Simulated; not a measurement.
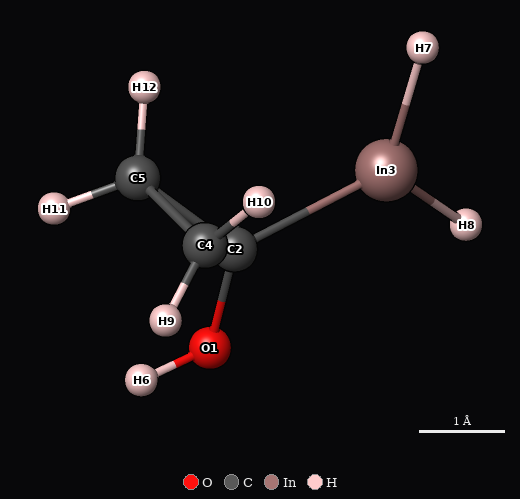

**Figure 1.** The input geometry (ball-and-stick view, seen at a tilt; atoms are numbered from 1 in the order of the input). Sticks mark near contacts.

**Molecular dynamics, with input and output: C$_{3}$H$_{7}$InO**

The run: molecular dynamics of C$_{3}$H$_{7}$InO, SMILES O[C]1([InH2])CC1. Method and program: RKS r2SCAN/def2-SVP.

The geometry comes from this level: PBE0-D4/def2-TZVP. Figures and captions count atoms from 1; the log counts them from 0 in places.

The program's output
```
Functional definition: r2SCAN
  name "r2SCAN"
  cite "Furness, Kaplan, Ning, Perdew & Sun, J. Phys. Chem. Lett. 11, 8208 (2020) doi:10.1021/acs.jpclett.0c02405"
  cite "Furness, Kaplan, Ning, Perdew & Sun, J. Phys. Chem. Lett. 11, 9248 (2020) doi:10.1021/acs.jpclett.0c03077"
  parent r2scan
  parameter k0 = 0.174
  parameter k1 = 0.065
  parameter a1 = 4.9479
  exchange = r2scan_x(k0 = k0, k1 = k1, a1 = a1)
  correlation = r2scan_c
1339 factors; their error is unknown
mean field evaluation 1: about -10429.3794 eV, gradient 6.1e1 eV
mean field evaluation 2: about -10380.4624 eV, gradient 1.3e2 eV
mean field evaluation 4: about -10438.2650 eV, gradient 9.6e0 eV
mean field evaluation 8: about -10438.5386 eV, gradient 9.8e-2 eV
mean field evaluation 16: about -10438.4810 eV, gradient 3.6e-4 eV
mean field -10438.48095272 eV, -383.6070995561 hartree, gradient 5.3e-5 eV, S^2 0.000000; 0 other end points of the search recorded, 0 dependent functions left out
the calculation of the forces begins
reference -10438.48096838 eV, -383.6071001313 hartree; 27, 27 occupied and 90, 90 virtual orbitals, 1339 factors
md step     0: t =     0.00 fs  T =   916.7 K  F+E_penalty+E_count = -10438.48095272 eV  E_kin = 1.421860 eV  (29 SCF iters)
these checks for a lower state are left out or cut short: starts, cluster_reference, orbital_swaps, neighbouring_geometries, increment
1339 factors; their error is unknown
mean field -10438.40499623 eV, -383.6043082064 hartree, gradient 1.0e-5 eV, S^2 0.000000; 0 other end points of the search recorded, 0 dependent functions left out
the calculation of the forces begins
reference -10438.40501177 eV, -383.6043087774 hartree; 27, 27 occupied and 90, 90 virtual orbitals, 1339 factors
md step     1: t =     1.00 fs  T =   927.8 K  F+E_penalty+E_count = -10438.40499623 eV  E_kin = 1.439146 eV  (30 SCF iters)
[... from here on the SCF iterations and repeated set-up lines of each step are left out, up to the last step ...]
md step     2: t =     2.00 fs  T =   828.5 K  F+E_penalty+E_count = -10438.19105755 eV  E_kin = 1.285037 eV  (30 SCF iters)
md step     3: t =     3.00 fs  T =   642.3 K  F+E_penalty+E_count = -10437.91859190 eV  E_kin = 0.996231 eV  (30 SCF iters)
md step     4: t =     4.00 fs  T =   465.4 K  F+E_penalty+E_count = -10437.67623493 eV  E_kin = 0.721948 eV  (31 SCF iters)
md step     5: t =     5.00 fs  T =   384.3 K  F+E_penalty+E_count = -10437.51747022 eV  E_kin = 0.596133 eV  (31 SCF iters)
md step     6: t =     6.00 fs  T =   337.8 K  F+E_penalty+E_count = -10437.43094123 eV  E_kin = 0.523949 eV  (32 SCF iters)
md step     7: t =     7.00 fs  T =   269.0 K  F+E_penalty+E_count = -10437.40291351 eV  E_kin = 0.417203 eV  (31 SCF iters)
md step     8: t =     8.00 fs  T =   323.0 K  F+E_penalty+E_count = -10437.43003526 eV  E_kin = 0.501072 eV  (31 SCF iters)
md step     9: t =     9.00 fs  T =   343.1 K  F+E_penalty+E_count = -10437.52268998 eV  E_kin = 0.532255 eV  (31 SCF iters)
md step    10: t =    10.00 fs  T =   491.9 K  F+E_penalty+E_count = -10437.71356174 eV  E_kin = 0.762993 eV  (31 SCF iters)
md step    11: t =    11.00 fs  T =   622.9 K  F+E_penalty+E_count = -10437.91868200 eV  E_kin = 0.966235 eV  (31 SCF iters)
md step    12: t =    12.00 fs  T =   670.7 K  F+E_penalty+E_count = -10438.02055694 eV  E_kin = 1.040373 eV  (30 SCF iters)
md step    13: t =    13.00 fs  T =   671.5 K  F+E_penalty+E_count = -10437.99837578 eV  E_kin = 1.041528 eV  (30 SCF iters)
md step    14: t =    14.00 fs  T =   625.3 K  F+E_penalty+E_count = -10437.92698560 eV  E_kin = 0.969874 eV  (30 SCF iters)
md step    15: t =    15.00 fs  T =   551.7 K  F+E_penalty+E_count = -10437.83288753 eV  E_kin = 0.855810 eV  (30 SCF iters)
md step    16: t =    16.00 fs  T =   512.6 K  F+E_penalty+E_count = -10437.71058309 eV  E_kin = 0.795112 eV  (30 SCF iters)
md step    17: t =    17.00 fs  T =   516.2 K  F+E_penalty+E_count = -10437.62094382 eV  E_kin = 0.800764 eV  (31 SCF iters)
md step    18: t =    18.00 fs  T =   546.3 K  F+E_penalty+E_count = -10437.60331519 eV  E_kin = 0.847395 eV  (50 SCF iters)
md step    19: t =    19.00 fs  T =   575.9 K  F+E_penalty+E_count = -10437.67396472 eV  E_kin = 0.893271 eV  (30 SCF iters)
md step    20: t =    20.00 fs  T =   695.7 K  F+E_penalty+E_count = -10437.79488968 eV  E_kin = 1.079186 eV  (31 SCF iters)
md step    21: t =    21.00 fs  T =   732.5 K  F+E_penalty+E_count = -10437.86652280 eV  E_kin = 1.136250 eV  (30 SCF iters)
md step    22: t =    22.00 fs  T =   691.7 K  F+E_penalty+E_count = -10437.82200472 eV  E_kin = 1.072876 eV  (30 SCF iters)
md step    23: t =    23.00 fs  T =   524.6 K  F+E_penalty+E_count = -10437.67265196 eV  E_kin = 0.813794 eV  (30 SCF iters)
md step    24: t =    24.00 fs  T =   472.4 K  F+E_penalty+E_count = -10437.48468109 eV  E_kin = 0.732673 eV  (31 SCF iters)
md step    25: t =    25.00 fs  T =   400.7 K  F+E_penalty+E_count = -10437.32400934 eV  E_kin = 0.621560 eV  (31 SCF iters)
md step    26: t =    26.00 fs  T =   401.7 K  F+E_penalty+E_count = -10437.27519716 eV  E_kin = 0.623101 eV  (31 SCF iters)
md step    27: t =    27.00 fs  T =   469.2 K  F+E_penalty+E_count = -10437.35952364 eV  E_kin = 0.727776 eV  (31 SCF iters)
md step    28: t =    28.00 fs  T =   507.1 K  F+E_penalty+E_count = -10437.44073076 eV  E_kin = 0.786633 eV  (31 SCF iters)
md step    29: t =    29.00 fs  T =   510.7 K  F+E_penalty+E_count = -10437.42705873 eV  E_kin = 0.792197 eV  (31 SCF iters)
these checks for a lower state are left out or cut short: starts, cluster_reference, orbital_swaps, neighbouring_geometries, increment
1339 factors; their error is unknown
mean field evaluation 256: about -10437.4642 eV, gradient 1.2e-5 eV
mean field -10437.46416685 eV, -383.5697333643 hartree, gradient 1.2e-5 eV, S^2 0.000000; 0 other end points of the search recorded, 0 dependent functions left out
the calculation of the forces begins
reference -10437.46418218 eV, -383.5697339278 hartree; 27, 27 occupied and 90, 90 virtual orbitals, 1339 factors
1339 factors; their error is unknown
mean field -10437.46416685 eV, -383.5697333643 hartree, gradient 1.2e-5 eV, S^2 0.000000; 1 other end points of the search recorded, 0 dependent functions left out
the calculation of the forces begins
reference -10437.46418218 eV, -383.5697339278 hartree; 27, 27 occupied and 90, 90 virtual orbitals, 1339 factors
md step    30: t =    30.00 fs  T =   559.6 K  F+E_penalty+E_count = -10437.46416685 eV  E_kin = 0.867931 eV  (49 SCF iters)
```

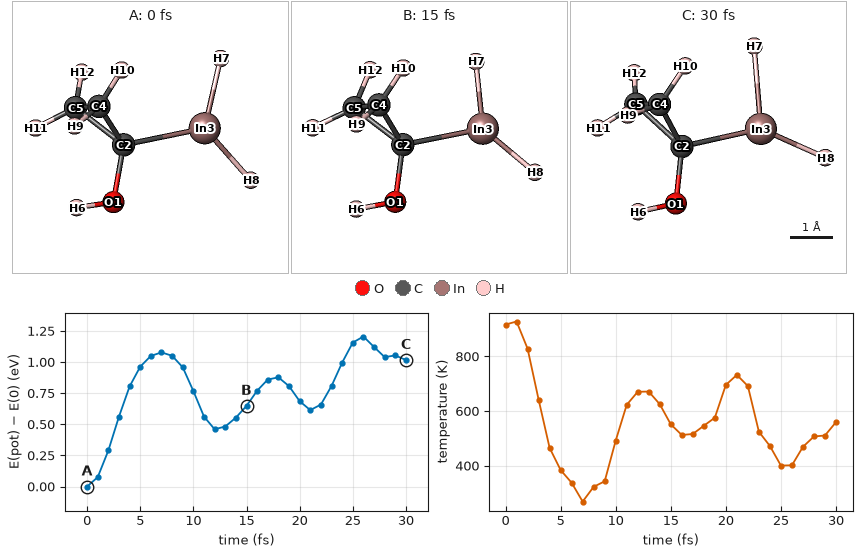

**Figure 2.** Frames of the molecular dynamics (ball-and-stick, seen at a tilt) above the curves, on which the letters mark them. The trajectory kept here has 31 frames over 30 fs. The temperature starts at 917 K, ranges from 269 to 928 K and averages 542 K over the second half. The potential energy ends 1.017 eV above its first value. After an unweighted best fit of the last frame on the first, the root-mean-square displacement is 0.24 Å, and H7 has moved furthest (0.45 Å).

```
Total energy: -10437.46418218 eV, -383.5697339278 hartree
Atom 0 at    -1.549081     0.044897     1.010028 Å, force    -1.188893     1.452774    -0.986915 eV/Å
Atom 1 at    -0.345838    -0.058562     0.328191 Å, force     1.310147     1.176327    -0.449477 eV/Å
Atom 2 at     0.702990    -1.704414     1.039727 Å, force     2.467415    -0.699562    -0.845226 eV/Å
Atom 3 at     0.539037     1.194138    -0.024470 Å, force     0.801441    -0.907240    -0.795840 eV/Å
Atom 4 at    -0.071299     0.369766    -1.121849 Å, force    -3.661342     1.720921     3.154161 eV/Å
Atom 5 at    -2.044633     0.842800     0.670244 Å, force     0.517817    -0.956032     0.442708 eV/Å
Atom 6 at     2.258311    -1.703342    -0.242812 Å, force    -1.175901    -0.172948     1.090465 eV/Å
Atom 7 at     0.761924    -2.839149     2.330803 Å, force    -0.212093     0.040711    -0.051469 eV/Å
Atom 8 at     0.163134     2.231567    -0.034256 Å, force     0.079204    -0.232289     0.678682 eV/Å
Atom 9 at     1.665487     1.064798     0.015144 Å, force    -1.155550     0.366234     0.301459 eV/Å
Atom 10 at    -1.017416     0.734685    -1.526519 Å, force    -0.253567     0.657279    -0.103531 eV/Å
Atom 11 at     0.382896    -0.108476    -1.880526 Å, force     2.471323    -2.446173    -2.435019 eV/Å
Dipole moment:    -0.361696     0.294440    -0.071787 e Å
```

Trajectory as extended XYZ (Å, eV, eV/Å), 9 of the 31 frames kept, from step=0 to step=30
```
12
Properties=species:S:1:pos:R:3:forces:R:3 step=0 time_fs=0.0 energy=-10438.48095 temperature=916.7
O    -1.6099    0.1377    0.8206    0.0345  -0.2686   0.2087
C    -0.3482   -0.0254    0.2235   -0.2916  -0.0078   0.1808
In    0.7150   -1.7048    1.0339    0.0658  -0.1087   0.0533
C     0.4058    1.2117   -0.1890    0.0075  -0.0784  -0.0752
C    -0.2034    0.3240   -1.2342    0.0831   0.0366   0.0546
H    -2.0509    0.8983    0.4250   -0.0799   0.2090  -0.1320
H     2.2816   -1.9787    0.3476    0.0795  -0.0181  -0.0308
H     0.0637   -2.7040    2.2719   -0.0392  -0.0425   0.0593
H    -0.0869    2.1601    0.0041   -0.1791   0.3407   0.0901
H     1.4851    1.2541   -0.0948    0.4102   0.0346   0.0280
H    -1.0983    0.6863   -1.7315   -0.3341   0.1140  -0.1770
H     0.4463   -0.2593   -1.8771    0.2433  -0.2107  -0.2597
12
Properties=species:S:1:pos:R:3:forces:R:3 step=4 time_fs=4.0 energy=-10437.67624 temperature=465.4
O    -1.5924    0.1203    0.8262   -0.6873   0.6497   0.5972
C    -0.3349    0.0009    0.2406   -0.8183  -1.2444  -0.3368
In    0.7070   -1.7036    1.0308    1.2579  -0.5447  -0.0327
C     0.4444    1.1899   -0.1795   -0.4511   0.8440  -0.2362
C    -0.2196    0.3361   -1.2072    0.8603  -1.6029  -3.3258
H    -2.1061    0.8762    0.4615    0.5739  -0.4707   0.0514
H     2.4680   -1.8285    0.0463   -1.5688  -0.0746   0.9926
H     0.0543   -2.6362    2.4673    0.5031   0.3718  -0.8427
H    -0.1373    2.0740    0.1067    0.4976   0.4822  -0.1773
H     1.5338    1.2241   -0.1610    0.1476   0.2209   0.2778
H    -1.0263    0.6337   -1.9407    0.0692   0.2925   1.4668
H     0.4062   -0.3483   -1.9212   -0.3840   1.0762   1.5657
12
Properties=species:S:1:pos:R:3:forces:R:3 step=8 time_fs=8.0 energy=-10437.43003 temperature=323.0
O    -1.5711    0.1221    0.8404   -0.3423  -0.1563   1.4402
C    -0.3252    0.0060    0.2567   -0.7277  -1.3980  -0.9274
In    0.6999   -1.7055    1.0298    1.5810  -0.1338  -0.3851
C     0.4698    1.1836   -0.1758    0.1379   1.0059  -0.1846
C    -0.2229    0.3281   -1.2059    0.1732   0.2568  -0.2853
H    -2.1053    0.8291    0.4772   -0.0637   0.5171  -0.4769
H     2.4427   -1.7030   -0.1202   -1.5808  -0.2840   1.2062
H     0.1631   -2.5271    2.5285    0.3686   0.0920  -0.6488
H    -0.1332    2.0541    0.1881    0.9862   0.0747  -0.6018
H     1.6010    1.2035   -0.2038   -1.1431   0.2455   0.4500
H    -0.9669    0.6411   -1.9438   -0.9260   0.6311   0.8250
H     0.3467   -0.3315   -1.8088    1.5367  -0.8511  -0.4114
12
Properties=species:S:1:pos:R:3:forces:R:3 step=11 time_fs=11.0 energy=-10437.91868 temperature=622.9
O    -1.5551    0.1178    0.8625   -0.9623   0.6522   0.8898
C    -0.3161   -0.0002    0.2620   -0.7496  -0.7258  -1.0068
In    0.6952   -1.7092    1.0277    1.5863   0.3010  -0.7127
C     0.4841    1.1949   -0.1741   -0.8946  -0.1118  -0.1327
C    -0.2249    0.3242   -1.2113    0.8169   0.4001   0.4652
H    -2.1034    0.8170    0.4578    0.3835  -0.1721  -0.0198
H     2.2719   -1.6409   -0.1090   -1.0800  -0.4482   0.9819
H     0.2647   -2.4595    2.5113    0.1107  -0.2566  -0.0980
H    -0.0590    2.0816    0.1822    0.4304   0.3342  -0.3886
H     1.5742    1.1802   -0.1546    0.1471   0.2467   0.1999
H    -1.0056    0.7191   -1.8714   -0.3862   0.0458   0.4858
H     0.4253   -0.3523   -1.7337    0.5978  -0.2654  -0.6640
12
Properties=species:S:1:pos:R:3:forces:R:3 step=15 time_fs=15.0 energy=-10437.83289 temperature=551.7
O    -1.5452    0.1047    0.9033   -1.0826   1.2093  -0.1939
C    -0.3185   -0.0081    0.2603   -0.4295  -0.1947  -0.3538
In    0.6958   -1.7090    1.0226   -0.1982   0.6874   0.2642
C     0.4918    1.2039   -0.1607   -0.1705  -0.8251  -0.0851
C    -0.2103    0.3336   -1.2131    1.9424  -0.5240   0.3749
H    -2.0667    0.8088    0.4503    0.2715  -0.4680   0.4464
H     1.9764   -1.5821    0.0279    1.5177  -0.4853  -0.9613
H     0.4004   -2.3963    2.4780   -0.2760  -0.6908   0.7868
H     0.0645    2.1665    0.0920   -0.2002   0.4469   0.0171
H     1.5853    1.1490   -0.0959   -0.0165   0.1487  -0.0127
H    -1.0971    0.8120   -1.6846    0.5550  -0.6243  -0.2529
H     0.5829   -0.3540   -1.7256   -1.9131   1.3198  -0.0297
12
Properties=species:S:1:pos:R:3:forces:R:3 step=19 time_fs=19.0 energy=-10437.67396 temperature=575.9
O    -1.5429    0.0873    0.9410   -0.3104   0.0261  -0.0787
C    -0.3336   -0.0226    0.2636    0.3691   0.2430   0.3004
In    0.6973   -1.7067    1.0213   -0.6827   0.1271   1.5923
C     0.4968    1.2049   -0.1261    0.4499   0.0151  -0.2046
C    -0.1663    0.3492   -1.1982   -1.2366   1.5872   2.9407
H    -2.0570    0.7678    0.5138   -0.6610   0.7063  -0.2289
H     1.9079   -1.5151    0.0148    2.2096  -0.4273  -1.5099
H     0.5118   -2.4707    2.5297   -0.1725  -0.2594  -0.0603
H     0.1884    2.2696   -0.0130   -0.2658  -0.6899   0.2408
H     1.6042    1.1155   -0.0774   -0.4534   0.0105   0.0471
H    -1.1021    0.7680   -1.5312   -0.2974   0.1403  -1.0921
H     0.5129   -0.1805   -1.7670    1.0511  -1.4791  -1.9467
12
Properties=species:S:1:pos:R:3:forces:R:3 step=22 time_fs=22.0 energy=-10437.82200 temperature=691.7
O    -1.5380    0.0717    0.9662   -1.8435   1.6320  -1.2033
C    -0.3453   -0.0400    0.2750    0.9516   0.6854   0.3997
In    0.6984   -1.7075    1.0221    1.3508  -0.1965   0.6179
C     0.5046    1.2088   -0.0915   -0.1255  -0.4769  -0.7009
C    -0.1310    0.3633   -1.1598   -0.4843  -0.4138  -0.3249
H    -2.0922    0.8018    0.5386    0.8030  -1.1282   0.7787
H     2.0516   -1.5069   -0.1357    0.0084  -0.6246   0.3240
H     0.5820   -2.5777    2.5820   -0.0485   0.1962  -0.8290
H     0.2327    2.2728   -0.0779   -0.4957  -0.1697   0.5949
H     1.5818    1.0947   -0.0605    0.4946  -0.0914   0.1985
H    -1.1047    0.6825   -1.5233   -0.1672   0.5645  -0.6003
H     0.4834   -0.1668   -1.9330   -0.4437   0.0230   0.7446
12
Properties=species:S:1:pos:R:3:forces:R:3 step=26 time_fs=26.0 energy=-10437.27520 temperature=401.7
O    -1.5383    0.0585    0.9899   -0.1579  -0.8772   0.1660
C    -0.3538   -0.0568    0.3000    1.5755   1.0182  -0.0576
In    0.6993   -1.7074    1.0293    2.4637  -0.6491  -0.0744
C     0.5177    1.2094   -0.0578   -0.1722  -0.9129  -0.7978
C    -0.0902    0.3751   -1.1236   -2.2846  -1.1631  -2.8361
H    -2.0410    0.7696    0.6362   -0.9951   1.3137  -0.6014
H     2.2494   -1.5742   -0.2738   -1.1507  -0.4616   1.1707
H     0.6831   -2.7102    2.5362   -0.1123   0.3825  -0.8651
H     0.2049    2.2512   -0.1025   -0.3072   0.2296   0.7860
H     1.5912    1.0634   -0.0381    0.4995   0.1307   0.3570
H    -1.1118    0.6566   -1.5580    1.1512   0.4836   0.4429
H     0.4436   -0.1492   -2.0434   -0.5097   0.5058   2.3098
12
Properties=species:S:1:pos:R:3:forces:R:3 step=30 time_fs=30.0 energy=-10437.46417 temperature=559.6
O    -1.5491    0.0449    1.0100   -1.1889   1.4528  -0.9869
C    -0.3458   -0.0586    0.3282    1.3101   1.1763  -0.4495
In    0.7030   -1.7044    1.0397    2.4674  -0.6996  -0.8452
C     0.5390    1.1941   -0.0245    0.8014  -0.9072  -0.7958
C    -0.0713    0.3698   -1.1218   -3.6613   1.7209   3.1542
H    -2.0446    0.8428    0.6702    0.5178  -0.9560   0.4427
H     2.2583   -1.7033   -0.2428   -1.1759  -0.1729   1.0905
H     0.7619   -2.8391    2.3308   -0.2121   0.0407  -0.0515
H     0.1631    2.2316   -0.0343    0.0792  -0.2323   0.6787
H     1.6655    1.0648    0.0151   -1.1556   0.3662   0.3015
H    -1.0174    0.7347   -1.5265   -0.2536   0.6573  -0.1035
H     0.3829   -0.1085   -1.8805    2.4713  -2.4462  -2.4350
```

The run was set up as follows.

Input
```yaml
crystal:
  periodic: [false, false, false]
  atoms:
    - {symbol: O, position_ang: [-1.609930, 0.137664, 0.820607]}
    - {symbol: C, position_ang: [-0.348232, -0.025403, 0.223519]}
    - {symbol: In, position_ang: [0.714958, -1.704818, 1.033941]}
    - {symbol: C, position_ang: [0.405826, 1.211727, -0.189045]}
    - {symbol: C, position_ang: [-0.203359, 0.323984, -1.234215]}
    - {symbol: H, position_ang: [-2.050878, 0.898312, 0.424997]}
    - {symbol: H, position_ang: [2.281577, -1.978705, 0.347569]}
    - {symbol: H, position_ang: [0.063734, -2.703973, 2.271908]}
    - {symbol: H, position_ang: [-0.086879, 2.160056, 0.004134]}
    - {symbol: H, position_ang: [1.485142, 1.254128, -0.094812]}
    - {symbol: H, position_ang: [-1.098295, 0.686302, -1.731529]}
    - {symbol: H, position_ang: [0.446325, -0.259272, -1.877063]}
basis:
  gaussian: {orbitals: def2-SVP}
hamiltonian: {xc: {name: r2SCAN}}
md: {timestep: 1 fs, n_steps: 30, ensemble: nvt_langevin, temperature: 1000, initial_velocities: maxwell_boltzmann, friction: 0.01, seed: 625}
```

Command:
```bash
dft run in.yaml --threads 4 --pin off --events-out ev --progress --plain --max-ram 10444MiB
```

Key numbers

```tsv
quantity	value
outcome	finished
mean temperature over the second half	542 K
trajectory	30 steps, 30 fs
ensemble	nvt_langevin
temperature in the input	1000 K
time step	1 fs
potential energy (last step)	−10437.4642 eV
SCF solution under orbital rotations (last step)	stable
largest force (length of the vector) (last step)	5.130 eV/Å
dipole moment (last step)	2.27 D
hardware	4 threads of Intel Xeon @ 2.80GHz, 23 GiB of memory available, shared host
wall time	57 s (CPU time 3.5 min)
peak memory	0.22 GiB
```

Notes

So short a trajectory is not equilibrated. The logged temperature at the start can lie below the typed one, since it is counted over all degrees of freedom. The temperature stays far from the 1000 K of the thermostat over the second half: the run isn't equilibrated.
